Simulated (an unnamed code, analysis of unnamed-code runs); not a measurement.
# Preparing ScOF (P2_1/c) as a host crystal, part 3 of 3

Aim: the runs on the perfect crystal ScOF (P2_1/c) that a defect calculation needs first.

unnamed code; plane-wave PAW DFT, PBEsol; single point of the host's primitive cell on a dense mesh (the session's first sound run).

So far: The structure; Primitive cell on a dense mesh; Self-consistent run; Defect free supercell relaxed from its symmetric sites.

## 5. Defect free supercell relaxed from displaced atoms

This step: plane-wave PAW DFT, PBEsol; relaxation of the defect-free supercell from random displacements, a test of the host's stability (unnamed code).

pristine.rattled/input.yaml reads:

```yaml
crystal:
  lattice:
    - [10.3075257872, 5.1244897808, -0.011161744]
    - [-10.3075257872, 10.2489795616, 0.011161744]
    - [-1.79849901, 0.0, 10.2705875396]
  atoms:
    - { symbol: Sc, position: [0.0545831014, 0.2087187413, 0.1440173305] }
    - { symbol: Sc, position: [0.3879164347, 0.0420520746, 0.1440173305] }
    - { symbol: Sc, position: [0.721249768, 0.375385408, 0.1440173305] }
    - { symbol: Sc, position: [0.0934306213, 0.4392949814, 0.1059826695] }
    - { symbol: Sc, position: [0.4267639547, 0.2726283146, 0.1059826695] }
    - { symbol: Sc, position: [0.760097288, 0.105961648, 0.1059826695] }
    - { symbol: Sc, position: [0.278750232, 0.124614592, 0.3559826695] }
    - { symbol: Sc, position: [0.6120835653, 0.4579479254, 0.3559826695] }
    - { symbol: Sc, position: [0.9454168986, 0.2912812587, 0.3559826695] }
    - { symbol: Sc, position: [0.239902712, 0.394038352, 0.3940173305] }
    - { symbol: Sc, position: [0.5732360453, 0.2273716854, 0.3940173305] }
    - { symbol: Sc, position: [0.9065693787, 0.0607050186, 0.3940173305] }
    - { symbol: O, position: [0.0966358396, 0.3247853996, 0.0059717716] }
    - { symbol: O, position: [0.4299691729, 0.1581187329, 0.0059717716] }
    - { symbol: O, position: [0.7633025062, 0.4914520662, 0.0059717716] }
    - { symbol: O, position: [0.2341685863, 0.0060190262, 0.2440282284] }
    - { symbol: O, position: [0.5675019196, 0.3393523596, 0.2440282284] }
    - { symbol: O, position: [0.9008352529, 0.1726856929, 0.2440282284] }
    - { symbol: O, position: [0.2366974938, 0.0085479338, 0.4940282284] }
    - { symbol: O, position: [0.5700308271, 0.3418812671, 0.4940282284] }
    - { symbol: O, position: [0.9033641604, 0.1752146004, 0.4940282284] }
    - { symbol: O, position: [0.0991647471, 0.3273143071, 0.2559717716] }
    - { symbol: O, position: [0.4324980804, 0.1606476404, 0.2559717716] }
    - { symbol: O, position: [0.7658314137, 0.4939809738, 0.2559717716] }
    - { symbol: F, position: [0.0899985098, 0.1186318309, 0.3295299615] }
    - { symbol: F, position: [0.4233318431, 0.4519651642, 0.3295299615] }
    - { symbol: F, position: [0.7566651764, 0.2852984976, 0.3295299615] }
    - { symbol: F, position: [0.2948429379, 0.2662096168, 0.4204700385] }
    - { symbol: F, position: [0.6281762713, 0.0995429501, 0.4204700385] }
    - { symbol: F, position: [0.9615096046, 0.4328762834, 0.4204700385] }
[... 108 atom lines left out ...]
    - { symbol: F, position: [0.2433348236, 0.7147015024, 0.6704700385] }
    - { symbol: F, position: [0.5766681569, 0.5480348358, 0.6704700385] }
    - { symbol: F, position: [0.9100014902, 0.8813681691, 0.6704700385] }
    - { symbol: F, position: [0.0384903954, 0.5671237166, 0.5795299615] }
    - { symbol: F, position: [0.3718237287, 0.9004570499, 0.5795299615] }
    - { symbol: F, position: [0.7051570621, 0.7337903832, 0.5795299615] }
basis:
  ecutwfc: 420
  xc_grid: 2
hamiltonian:
  xc: pbesol
kpoints:
  mp_grid: { grid: [1, 1, 1] }
scf:
  occupations: { method: fermi_dirac, width: 0.01 }
  max_iter: 80
output:
  forces: true
relax:
  f_tol: 0.01
  max_steps: 120
  random_displacement: { amplitude: 0.08, seed: 57 }
checkpoint:
  write: "../pristine.rattled.run"
  compress: false
  write_wavefunctions: false
  write_every: 100000
```

Started as:

```console
$ dft run input.yaml --threads 4 --pin off --max-ram 15073MiB --backend cpu --events-out ev --progress --plain --runs-dir out
```

Numbers of over 12 decimals in the logs are rounded to 6 here.

Log:

```text
[...]
Crystal: 144 atoms, lattice volume = 1627.194 Å³
Basis set: ecut = 420 eV, 31801 PW (Γ), exchange–correlation on 160×200×144 points (8 copies of the dense FFT grid, shifted against one another)
Bands: 720, of which v1, the nominal top of the filled ones, is band 576 counted from 1 (575 counted from 0)
Symmetry: 1 space group operations
k-points: 1
[...]
SCF iter   1: F=—  HF=-166976.228307 eV  |F-HF|=—  |Δ(HF+E_count)|=         —  Δρ=1.68e-2  dr2=3.45e0  ethr=1.77e-3  ⟨swp⟩=4.0  Hψ=2561  notcnv=0  defer=65
[...]
SCF iter   9: F=-166975.364676 eV  HF=-166975.364676 eV  |F-HF|=8.80e-8  |Δ(HF+E_count)|=   1.60e-6  Δρ=5.40e-6  dr2=4.63e-7  ethr=2.17e-10  ⟨swp⟩=3.0  Hψ=1636  notcnv=0
SCF 1 converged in 9 iterations: F = -166975.364676 eV  dr2 = 4.63e-7
[...]
relax step   1: F+E_penalty+E_count = -166975.36467584 eV  Δ(F+E_penalty+E_count) = +0.000e0 eV  max|allowed force component| = 2.066e0 eV/Å  Δτ_max = 0.0000 Å  (9 SCF iters, dr2 threshold 2.50e-6 eV, accepted)
[... the SCF cycles and remarks between the steps are left out from here to the last step ...]
relax step   2: F+E_penalty+E_count = -166979.29179702 eV  Δ(F+E_penalty+E_count) = -3.927e0 eV  max|allowed force component| = 9.655e-1 eV/Å  Δτ_max = 0.1203 Å  (7 SCF iters, dr2 threshold 1.00e-4 eV, accepted)
relax step   3: F+E_penalty+E_count = -166980.52143389 eV  Δ(F+E_penalty+E_count) = -1.230e0 eV  max|allowed force component| = 3.627e-2 eV/Å  Δτ_max = 0.0953 Å  (7 SCF iters, dr2 threshold 5.83e-5 eV, accepted)
relax step   4: F+E_penalty+E_count = -166980.52143523 eV  Δ(F+E_penalty+E_count) = -1.345e-6 eV  max|allowed force component| = 3.626e-2 eV/Å  Δτ_max = 0.0000 Å  (4 SCF iters, accepted)
SCF iter   1: F=—  HF=-166980.525261 eV  |F-HF|=—  |Δ(HF+E_count)|=         —  Δρ=7.67e-4  dr2=5.40e-3  ethr=6.28e-6  ⟨swp⟩=2.0  Hψ=1214  notcnv=0  defer=135
[...]
SCF iter   7: F=-166980.524678 eV  HF=-166980.524678 eV  |F-HF|=1.22e-8  |Δ(HF+E_count)|=   3.31e-8  Δρ=1.75e-6  dr2=3.80e-8  ethr=8.68e-12  ⟨swp⟩=3.0  Hψ=1684  notcnv=0
SCF 5 converged in 7 iterations: F = -166980.524678 eV  dr2 = 3.80e-8
relax step   5: F+E_penalty+E_count = -166980.52467826 eV  Δ(F+E_penalty+E_count) = -3.243e-3 eV  max|allowed force component| = 3.075e-3 eV/Å  Δτ_max = 0.0096 Å  (7 SCF iters, accepted)
SCF converged after 7 iterations
Free energy (F): -166980.524678 eV
[...]
Internal energy: -166980.524678 eV  (E = F + TS)
E sigma→0 (E₀):  -166980.524678 eV
Fermi energy:    9.692203 eV
[...]
--- Forces (eV/Å), atoms counted from 1 ---
  atom   1  Sc     0.00047128     0.00088122    -0.00020187
  atom   2  Sc    -0.00056714    -0.00176342    -0.00020745
  atom   3  Sc    -0.00130972     0.00074526    -0.00037234
  atom   4  Sc    -0.00144195     0.00149352    -0.00037485
  atom   5  Sc     0.00200950    -0.00090815    -0.00079235
  atom   6  Sc    -0.00034265    -0.00199249    -0.00067337
  atom   7  Sc     0.00060903    -0.00039188     0.00036198
  atom   8  Sc    -0.00024841     0.00307472    -0.00034353
  atom   9  Sc    -0.00028093     0.00055281     0.00010832
  atom  10  Sc    -0.00154496     0.00213004    -0.00080855
  atom  11  Sc    -0.00096547    -0.00018261     0.00087004
  atom  12  Sc     0.00063268    -0.00096568     0.00119063
  atom  13  O      0.00140635    -0.00156700    -0.00098617
  atom  14  O      0.00089908     0.00028725    -0.00032777
  atom  15  O     -0.00012311    -0.00018955     0.00028589
  atom  16  O      0.00132918     0.00098163    -0.00001572
  atom  17  O      0.00042014     0.00005487     0.00002572
  atom  18  O      0.00026322     0.00048349    -0.00056652
  atom  19  O      0.00039035     0.00019020     0.00020430
  atom  20  O     -0.00038742    -0.00036074     0.00070704
  atom  21  O     -0.00011625     0.00000614    -0.00072916
  atom  22  O      0.00007754    -0.00088913    -0.00078299
  atom  23  O     -0.00023947    -0.00045911     0.00026787
  atom  24  O     -0.00129877    -0.00151256    -0.00018933
  atom  25  F     -0.00127307    -0.00037683     0.00036403
  atom  26  F     -0.00071710    -0.00116874     0.00054712
  atom  27  F      0.00069040     0.00008055     0.00054723
  atom  28  F      0.00067253     0.00000423    -0.00137128
  atom  29  F      0.00122294    -0.00000212    -0.00021574
  atom  30  F      0.00196958    -0.00097829    -0.00032391
  atom  31  F     -0.00006681    -0.00105564    -0.00001995
  atom  32  F      0.00151238     0.00159265    -0.00069845
  atom  33  F      0.00127119     0.00071509     0.00061647
  atom  34  F     -0.00127990     0.00071366     0.00121599
  atom  35  F     -0.00005047    -0.00022490     0.00057843
  atom  36  F      0.00123701    -0.00028792     0.00108181
  atom  37  Sc     0.00044785    -0.00011401     0.00064657
  atom  38  Sc    -0.00168522    -0.00075598    -0.00012239
  atom  39  Sc    -0.00235280     0.00066846     0.00013450
  atom  40  Sc    -0.00093047     0.00147934    -0.00133096
[...]
atom 133  F     -0.00053059    -0.00097989    -0.00035890
  atom 134  F      0.00060631     0.00190963     0.00029364
  atom 135  F     -0.00103887    -0.00041887     0.00012004
  atom 136  F      0.00012442    -0.00027876    -0.00018702
  atom 137  F      0.00049486     0.00033013    -0.00031867
  atom 138  F     -0.00200834     0.00020649     0.00020812
  atom 139  F      0.00044739     0.00129301    -0.00042625
  atom 140  F     -0.00027230    -0.00029426     0.00029255
  atom 141  F     -0.00009934    -0.00116639    -0.00079538
  atom 142  F     -0.00002008    -0.00070392    -0.00048408
  atom 143  F      0.00032242     0.00009757     0.00048196
  atom 144  F     -0.00078574     0.00044153    -0.00084156
  max |Σ_I F_I| component: 1.24e-4 eV/Å
--- Relaxed structure (5 steps of the walk, 5 accepted, 0 SCFs on fresh bases) ---
  F+E_penalty+E_count = -166980.52467826 eV   max|allowed force component| = 3.075e-3 eV/Å
  atoms:
    - { symbol: Sc, position: [0.054277, 0.208590, 0.144188] }
    - { symbol: Sc, position: [0.387616, 0.041926, 0.144166] }
    - { symbol: Sc, position: [0.720942, 0.375245, 0.144151] }
    - { symbol: Sc, position: [0.093128, 0.439174, 0.106214] }
    - { symbol: Sc, position: [0.426450, 0.272513, 0.106191] }
    - { symbol: Sc, position: [0.759800, 0.105842, 0.106203] }
    - { symbol: Sc, position: [0.278466, 0.124492, 0.356203] }
    - { symbol: Sc, position: [0.611783, 0.457802, 0.356187] }
    - { symbol: Sc, position: [0.945118, 0.291160, 0.356214] }
[...]
- { symbol: O, position: [0.762971, 0.491338, 0.006135] }
    - { symbol: O, position: [0.233917, 0.005876, 0.244234] }
    - { symbol: O, position: [0.567253, 0.339195, 0.244218] }
    - { symbol: O, position: [0.900586, 0.172534, 0.244254] }
    - { symbol: O, position: [0.236439, 0.008394, 0.494221] }
    - { symbol: O, position: [0.569762, 0.341713, 0.494202] }
    - { symbol: O, position: [0.903097, 0.175055, 0.494239] }
    - { symbol: O, position: [0.098806, 0.327213, 0.256160] }
    - { symbol: O, position: [0.432144, 0.160548, 0.256126] }
    - { symbol: O, position: [0.765502, 0.493866, 0.256132] }
    - { symbol: F, position: [0.089699, 0.118396, 0.329625] }
    - { symbol: F, position: [0.423035, 0.451727, 0.329635] }
    - { symbol: F, position: [0.756356, 0.285074, 0.329671] }
    - { symbol: F, position: [0.294404, 0.266021, 0.420754] }
    - { symbol: F, position: [0.627739, 0.099373, 0.420703] }
    - { symbol: F, position: [0.961103, 0.432731, 0.420684] }
    - { symbol: F, position: [0.243063, 0.214722, 0.170736] }
    - { symbol: F, position: [0.576354, 0.047997, 0.170723] }
    - { symbol: F, position: [0.909678, 0.381303, 0.170653] }
    - { symbol: F, position: [0.038332, 0.067041, 0.079631] }
    - { symbol: F, position: [0.371639, 0.400375, 0.079633] }
    - { symbol: F, position: [0.704930, 0.233679, 0.079676] }
    - { symbol: Sc, position: [0.054273, 0.208583, 0.644179] }
    - { symbol: Sc, position: [0.387618, 0.041894, 0.644172] }
    - { symbol: Sc, position: [0.720945, 0.375240, 0.644156] }
    - { symbol: Sc, position: [0.093118, 0.439159, 0.606217] }
    - { symbol: Sc, position: [0.426453, 0.272475, 0.606205] }
    - { symbol: Sc, position: [0.759788, 0.105821, 0.606211] }
    - { symbol: Sc, position: [0.278460, 0.124493, 0.856196] }
    - { symbol: Sc, position: [0.611781, 0.457805, 0.856183] }
    - { symbol: Sc, position: [0.945122, 0.291166, 0.856216] }
    - { symbol: Sc, position: [0.239599, 0.393912, 0.894180] }
    - { symbol: Sc, position: [0.572942, 0.227226, 0.894162] }
    - { symbol: Sc, position: [0.906297, 0.060585, 0.894166] }
    - { symbol: O, position: [0.096290, 0.324674, 0.506164] }
    - { symbol: O, position: [0.429650, 0.157996, 0.506157] }
    - { symbol: O, position: [0.762952, 0.491346, 0.506142] }
    - { symbol: O, position: [0.233923, 0.005856, 0.744238] }
    - { symbol: O, position: [0.567251, 0.339179, 0.744217] }
    - { symbol: O, position: [0.900585, 0.172531, 0.744248] }
    - { symbol: O, position: [0.236455, 0.008393, 0.994224] }
    - { symbol: O, position: [0.569758, 0.341725, 0.994199] }
    - { symbol: O, position: [0.903110, 0.175067, 0.994239] }
    - { symbol: O, position: [0.098802, 0.327216, 0.756146] }
    - { symbol: O, position: [0.432156, 0.160521, 0.756137] }
    - { symbol: O, position: [0.765485, 0.493868, 0.756131] }
    - { symbol: F, position: [0.089708, 0.118425, 0.829650] }
    - { symbol: F, position: [0.423032, 0.451732, 0.829612] }
    - { symbol: F, position: [0.756378, 0.285108, 0.829701] }
    - { symbol: F, position: [0.294430, 0.266056, 0.920705] }
    - { symbol: F, position: [0.627768, 0.099386, 0.920695] }
    - { symbol: F, position: [0.961175, 0.432772, 0.920604] }
    - { symbol: F, position: [0.243052, 0.214676, 0.670749] }
    - { symbol: F, position: [0.576366, 0.047959, 0.670730] }
    - { symbol: F, position: [0.909662, 0.381289, 0.670648] }
    - { symbol: F, position: [0.038310, 0.067021, 0.579656] }
    - { symbol: F, position: [0.371628, 0.400348, 0.579649] }
    - { symbol: F, position: [0.704914, 0.233657, 0.579720] }
    - { symbol: Sc, position: [0.054290, 0.708587, 0.144183] }
    - { symbol: Sc, position: [0.387615, 0.541912, 0.144154] }
    - { symbol: Sc, position: [0.720970, 0.875262, 0.144163] }
    - { symbol: Sc, position: [0.093141, 0.939178, 0.106198] }
    - { symbol: Sc, position: [0.426481, 0.772494, 0.106180] }
    - { symbol: Sc, position: [0.759799, 0.605820, 0.106206] }
    - { symbol: Sc, position: [0.278462, 0.624484, 0.356199] }
    - { symbol: Sc, position: [0.611783, 0.957824, 0.356181] }
    - { symbol: Sc, position: [0.945128, 0.791164, 0.356211] }
    - { symbol: Sc, position: [0.239616, 0.893909, 0.394167] }
    - { symbol: Sc, position: [0.572950, 0.727236, 0.394144] }
    - { symbol: Sc, position: [0.906271, 0.560575, 0.394179] }
    - { symbol: O, position: [0.096330, 0.824676, 0.006167] }
    - { symbol: O, position: [0.429666, 0.658007, 0.006121] }
    - { symbol: O, position: [0.762978, 0.991353, 0.006140] }
    - { symbol: O, position: [0.233930, 0.505858, 0.244245] }
    - { symbol: O, position: [0.567269, 0.839196, 0.244215] }
    - { symbol: O, position: [0.900596, 0.672529, 0.244238] }
    - { symbol: O, position: [0.236432, 0.508384, 0.494232] }
    - { symbol: O, position: [0.569766, 0.841715, 0.494192] }
    - { symbol: O, position: [0.903091, 0.675064, 0.494223] }
    - { symbol: O, position: [0.098809, 0.827216, 0.256146] }
    - { symbol: O, position: [0.432150, 0.660545, 0.256119] }
    - { symbol: O, position: [0.765480, 0.993889, 0.256122] }
    - { symbol: F, position: [0.089697, 0.618389, 0.329658] }
    - { symbol: F, position: [0.422997, 0.951700, 0.329627] }
    - { symbol: F, position: [0.756413, 0.785130, 0.329712] }
    - { symbol: F, position: [0.294400, 0.766022, 0.420716] }
    - { symbol: F, position: [0.627774, 0.599384, 0.420652] }
    - { symbol: F, position: [0.961132, 0.932721, 0.420688] }
    - { symbol: F, position: [0.243042, 0.714677, 0.170704] }
    - { symbol: F, position: [0.576373, 0.547969, 0.170668] }
    - { symbol: F, position: [0.909724, 0.881351, 0.170692] }
    - { symbol: F, position: [0.038294, 0.567020, 0.079675] }
    - { symbol: F, position: [0.371672, 0.900365, 0.079626] }
    - { symbol: F, position: [0.704951, 0.733651, 0.079733] }
    - { symbol: Sc, position: [0.054275, 0.708584, 0.644180] }
    - { symbol: Sc, position: [0.387611, 0.541895, 0.644163] }
    - { symbol: Sc, position: [0.720958, 0.875252, 0.644152] }
    - { symbol: Sc, position: [0.093133, 0.939167, 0.606204] }
    - { symbol: Sc, position: [0.426472, 0.772485, 0.606183] }
    - { symbol: Sc, position: [0.759777, 0.605823, 0.606201] }
    - { symbol: Sc, position: [0.278471, 0.624496, 0.856185] }
    - { symbol: Sc, position: [0.611808, 0.957817, 0.856193] }
    - { symbol: Sc, position: [0.945141, 0.791165, 0.856210] }
    - { symbol: Sc, position: [0.239636, 0.893909, 0.894177] }
    - { symbol: Sc, position: [0.572970, 0.727235, 0.894152] }
    - { symbol: Sc, position: [0.906283, 0.560581, 0.894163] }
    - { symbol: O, position: [0.096308, 0.824675, 0.506159] }
    - { symbol: O, position: [0.429633, 0.657998, 0.506122] }
    - { symbol: O, position: [0.762956, 0.991347, 0.506125] }
    - { symbol: O, position: [0.233933, 0.505860, 0.744243] }
    - { symbol: O, position: [0.567271, 0.839190, 0.744218] }
    - { symbol: O, position: [0.900568, 0.672535, 0.744239] }
    - { symbol: O, position: [0.236434, 0.508414, 0.994227] }
    - { symbol: O, position: [0.569807, 0.841717, 0.994212] }
    - { symbol: O, position: [0.903118, 0.675064, 0.994235] }
    - { symbol: O, position: [0.098824, 0.827200, 0.756142] }
    - { symbol: O, position: [0.432167, 0.660539, 0.756115] }
    - { symbol: O, position: [0.765504, 0.993865, 0.756128] }
    - { symbol: F, position: [0.089725, 0.618454, 0.829690] }
    - { symbol: F, position: [0.423015, 0.951697, 0.829633] }
    - { symbol: F, position: [0.756402, 0.785097, 0.829691] }
    - { symbol: F, position: [0.294475, 0.766054, 0.920688] }
    - { symbol: F, position: [0.627782, 0.599380, 0.920662] }
    - { symbol: F, position: [0.961171, 0.932736, 0.920668] }
    - { symbol: F, position: [0.243033, 0.714638, 0.670706] }
    - { symbol: F, position: [0.576368, 0.547973, 0.670664] }
    - { symbol: F, position: [0.909731, 0.881359, 0.670714] }
    - { symbol: F, position: [0.038283, 0.567011, 0.579720] }
    - { symbol: F, position: [0.371633, 0.900346, 0.579652] }
    - { symbol: F, position: [0.704946, 0.733669, 0.579718] }
```

Wall time 2.7 min (4 threads of Arm Neoverse V1, shared host); peak memory 3 GiB; 11 min of CPU time.

Relaxation path:

```csv
step,energy less that of the first step (eV),largest force component (eV/Å)
1,0.0000,2.0657
2,-3.9271,0.9655
3,-5.1568,0.0363
4,-5.1568,0.0363
5,-5.1600,0.0031
```

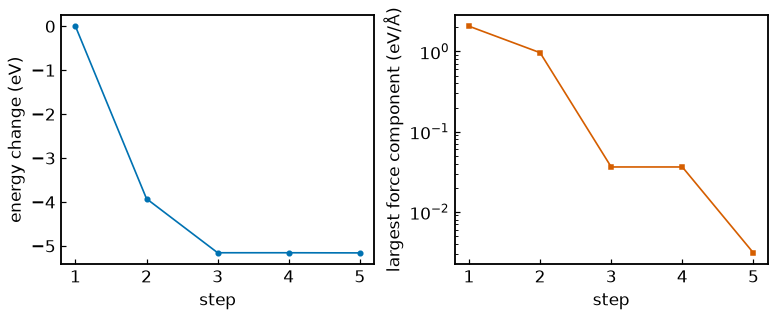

Energy and largest force along the relaxation.

The relaxation ends 36 meV an atom lower than the displaced start, with a largest force component of 0.0031 eV/Å.

## 6. Results

```json
{"supercell relaxed in its symmetry less the displaced and relaxed one": "0.000 eV", "energy an atom at the zone centre alone less that on the dense mesh": "0.001 eV"}
```

Step 5: The energy fell by 5.160 eV from the randomly displaced start; the atoms end within 0.005 Å of the sites as typed, once the mean shift is taken out. The displaced cell ends within 0.01 eV of the symmetric one relaxed in its symmetry, so no lower structure shows in this supercell. All at zero temperature.

[Logs are printed without paths, hosts, clocks, repeated set-up lines and the standing remarks that a program may print on its own settings, such as how far it seeks lower states.]

[Hosts, paths, dates, database ids (printed as entryN), source tags and the programs' standing remarks are cut or masked in the printed files.]

[Runs of the host that timed out are not shown.]

[For some hosts the program warned that the k-mesh of the response run may be too coarse for force constants and the static dielectric constant; such warnings are not always shown.]
